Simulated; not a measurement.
# Y_Hf in HfO2 (P2_1/c), charge 0, part 2 of 2

Aim: the structure, spin and electronic states of Y_Hf in HfO2 (P2_1/c) with charge 0. The model is a cell of 96 host atoms with 1 Hf taken out and 1 Y put in.

Plane-wave PAW DFT, r2SCAN; relaxation and single points of a defect supercell.

So far: The structure; Relaxation, r2SCAN.

**3. Levels and charges at this geometry**

Level of this step: plane-wave PAW DFT, r2SCAN; single point of a neutral defect supercell on the structure relaxed with r2SCAN; PAW set soft_1.

Defect states can disperse in a cell of this size, so the energy is taken again at a 2×2×2 shifted mesh, on the relaxed structure. This run also reports how far each state near the gap is spread, and the spin density at the nuclei.

The sampling is now a 2×2×2 shifted mesh.

q0_M1.point/input.yaml reads:

```yaml
crystal:
  checkpoint: "../q0_M1.relax.run"
  host: checkpoint
basis:
  ecutwfc: 500
  xc_grid: 2
hamiltonian:
  xc: r2scan
  pseudopotentials: { kind: paw, paw: { folder: soft_1 } }
kpoints:
  mp_grid: { grid: [2, 2, 2], shift: [0.5, 0.5, 0.5] }
magnetization:
  spin_polarized: true
  initial_magnetization: 1
  spin_locking: { lock_magnetization: hard }
scf:
  occupations: { method: fermi_dirac, width: 0.01 }
  max_iter: 80
output:
  forces: true
  eigenvalues: true
  charged_corrections:
    epsilon: [[5.04, 0.0, 0.14], [0.0, 5.06, 0.0], [0.14, 0.0, 4.74]]
    static_epsilon: [[21.35, 0.0, 1.58], [0.0, 19.46, 0.0], [1.58, 0.0, 15.71]]
    defect_position: [0.638089, 0.520914, 0.604131]
  eigenstates: { localisation: true }
  populations: true
  efg: {}
checkpoint:
  read: "../q0_M1.relax.run"
  write: "../q0_M1.point.run"
  compress: false
  write_wavefunctions: false
  write_every: 100000
```

On the command line:

```bash
$ dft run input.yaml --threads 32 --pin off --max-ram 56524MiB --backend cuda --events-out ev --progress --plain --runs-dir out --max-vram 78GiB
```

Numbers of over 12 decimals in the logs are rounded to 6 here.

What it wrote:

```text
[...]
crystal.checkpoint: the structure is that of <dir>, a `relax` run, at its step 6: its result, under r2scan at a charge of 0 e; 96 atoms read, 0 with a starting moment; crystal.structure_sha256 for this input is
Y, Hf: output.efg is read without spin–orbit coupling, which moves field gradients at and beside such atoms by some per cent and up to a factor of two; PAW files take it under magnetization.noncollinear and magnetization.spin_orbit
[...]
Crystal: 96 atoms, lattice volume = 1107.655 Å³
Basis set: ecut = 500 eV, 28081 PW (Γ), exchange–correlation on 150×160×160 points (8 copies of the dense FFT grid, shifted against one another)
Bands: 722, of which v1, the nominal top of the filled ones, is band 601 counted from 1 (600 counted from 0)
Symmetry: 1 space group operations
[...]
k-points: 4 of 8 (time reversal used)
[...]
Stability of the state it starts from, as read at its close in the collinear treatment: not read, because the mixer in use, unlike msr1, does not test its closes by its own steps (another_mixer); its run was given moments
Starting moments: Σ|m| = 1 μB on 96 of 96 sites; this step starts from the density that it was given
[...]
SCF 1 converged in 9 iterations: F = -528192.116902 eV  dr2 = 1.66e-8
[...]
SCF converged after 9 iterations
[...]
--- Löwdin populations: 96 sites ---
  site symbol       q [e]    m [muB]
     0     Hf     24.5024    -0.0007
     1     Hf     24.5012    -0.0131
  [... 19 atoms left out ...]
    21      O      6.6521     0.0635
  [... 30 atoms left out ...]
    52      O      6.7035     0.0016
  [... 14 atoms left out ...]
    67      O      6.7059     0.0017
  [... 15 atoms left out ...]
    83      O      6.6456     0.1069
  [... 2 atoms left out ...]
    86     Hf     24.4901    -0.0008
    87      Y      9.8743    -0.0088
  [... 1 atom left out ...]
    89      O      6.7149     0.0012
    90      O      6.7154     0.0015
  [... 1 atom left out ...]
    92      O      6.6422     0.1050
  [... 3 atoms left out ...]
  spilling = 0.002696 (of n_electrons = 1201.000000)
```

Elapsed: 16 s, on 1 × NVIDIA GB200 with 32 threads of Arm Neoverse V2, shared host; peak memory 5.1 GiB.

Under r2SCAN at a 2×2×2 shifted mesh the largest force component on this structure is 0.02 eV/Å.

From eigenstates.tsv, first k-point; energies on the run's zero. The participation number counts the atoms that a state is spread over, of 96; bands count from 0.

```csv
spin,band,energy (eV),occupation,participation,largest share on,share
down,594,12.074,1.00,32.1,O84,0.10
down,595,12.105,1.00,41.3,O83,0.05
down,596,12.120,1.00,27.4,O93,0.10
down,597,12.185,1.00,42.8,O22,0.07
down,598,12.258,1.00,28.2,O93,0.07
down,599,12.392,1.00,20.8,O71,0.07
down,600,12.504,0.01,19.1,O84,0.09
down,601,17.316,0.00,57.4,Hf28,0.03
down,602,17.377,0.00,60.2,Hf16,0.04
down,603,17.502,0.00,63.8,Hf2,0.03
down,604,17.640,0.00,55.1,Hf85,0.04
up,595,12.015,1.00,44.8,O84,0.06
up,596,12.034,1.00,47.3,O71,0.04
up,597,12.133,1.00,49.0,O22,0.04
up,598,12.162,1.00,39.5,O71,0.05
up,599,12.247,1.00,21.6,O84,0.07
up,600,12.390,1.00,20.6,O71,0.07
up,601,17.317,0.00,57.3,Hf28,0.03
up,602,17.377,0.00,59.9,Hf16,0.04
up,603,17.501,0.00,63.7,Hf2,0.03
up,604,17.637,0.00,55.7,Hf85,0.04
up,605,17.672,0.00,57.8,Hf37,0.04
```

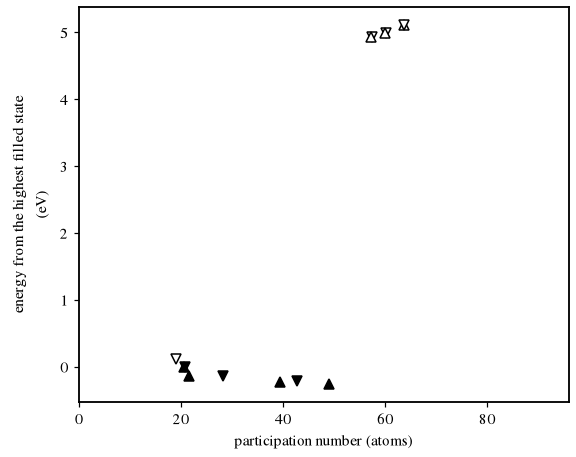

States next to the filling edge at the first k-point: energy against spread. Filled marks are occupied, open marks empty; triangles up and down are the spins.

Under r2SCAN at the first k-point of a 2×2×2 shifted mesh, the highest filled state is spin down, spread over 21 of 96 atoms, and the lowest empty one, 0.11 eV above it, is spin down, spread over 19 of 96 atoms.

Valence electrons by atom (Löwdin), nearest atoms first, with the excess over far atoms of the same element, which can also hold differences between inequivalent host sites (the log counts sites from 0):

```csv
atom,distance from the centre (Å),electrons,excess
Y88,0.05,9.874,-
O93,2.14,6.642,-0.058
O22,2.18,6.652,-0.048
O84,2.26,6.646,-0.054
O91,2.27,6.715,0.016
O68,2.27,6.706,0.006
O90,2.33,6.715,0.015
O53,2.34,6.703,0.004
```

The largest moments in the atoms' spheres: O84 0.09, O93 0.09, O35 0.07, O46 0.07, O11 0.07, O81 0.06 μB.

Isotropic hyperfine couplings from the contact spin densities (Fermi contact term with core polarisation, no dipolar part), the largest:

```csv
atom,isotope,distance from the centre (Å),contact spin density (e/Å³),A (MHz)
O84,17O,2.26,0.105,-9.4
O93,17O,2.14,0.104,-9.3
O35,17O,4.54,0.0814,-7.3
O46,17O,4.47,0.0785,-7.1
O11,17O,3.71,0.0779,-7.0
O81,17O,4.81,0.0739,-6.6
Hf2,177Hf,3.34,-0.228,-6.1
O96,17O,3.73,0.0680,-6.1
O34,17O,6.90,0.0665,-6.0
O69,17O,3.93,0.0662,-6.0
```

From the caveats of place-levels on the r2SCAN run of this state at a 2×2×2 shifted mesh, each cut to its opening words:

- charge 0 (1 μB): its displacements don't fall off away from the defect: farther atoms stand 0.013 Å off the host's places
- charge 0 (1 μB): flagged: stability check not made

**4. Summary of results**

| Quantity | Value |
| --- | --- |
| charge | 0 |
| total moment | 1.00 μB, locked in the input |
| energy gained in the first finished relaxation of this state as set up | 3.13 eV, from the randomly displaced start |
| largest displacement from the ideal sites | 0.13 Å |
| neighbours of Y88 | O 2.17, O 2.18, O 2.23, O 2.29, O 2.29, O 2.31, O 2.34 Å |
| move of Y88 off its site | 0.04 Å |
| highest filled state at the first k-point | spin down, spread over 21 of 96 atoms |
| lowest empty state at the first k-point | 0.11 eV above it, spin down, spread over 19 of 96 atoms |
| largest moment in an atom's sphere | 0.09 μB on O84; 1 other comes within a tenth of that |
| largest contact hyperfine coupling | -9.4 MHz (17O, O84) |

What this shows: At charge 0 the cell relaxes by 3.13 eV from its start (a figure that depends in part on that start) in its first finished relaxation; after the last one (r2SCAN) atoms stand up to 0.13 Å from the ideal sites; at the first k-point the highest filled state is spread over 21 of 96 atoms and the lowest empty one lies 0.11 eV above it. place-levels (r2SCAN) holds charge 0 at 1 μB, and puts (+1/0) at -0.04 eV (with band filling) and (0/−1) at 0.04 eV above the valence top, with a gap of 4.60 eV. The energy fell by 3.126 eV from the randomly displaced start; against the sites as typed, O68 ends farthest off, by 0.13 Å, once the mean shift is taken out. What this leaves open: r2SCAN makes the gap too small and tends to spread out bound carriers; spin–orbit coupling, which can matter with heavy atoms, is left out.

[Logs are printed without paths, hosts, clocks, repeated set-up lines and the standing remarks that a program may print on its own settings, such as how far it seeks lower states.]

[Hosts, paths, dates, database ids (printed as entryN), source tags and the programs' standing remarks are cut or masked in the printed files.]

[A defect's name tells the site on which it was built; relaxed atoms can leave that site.]

[For some hosts the program warned that the k-mesh of the response run may be too coarse for force constants and the static dielectric constant; such warnings are not shown here.]
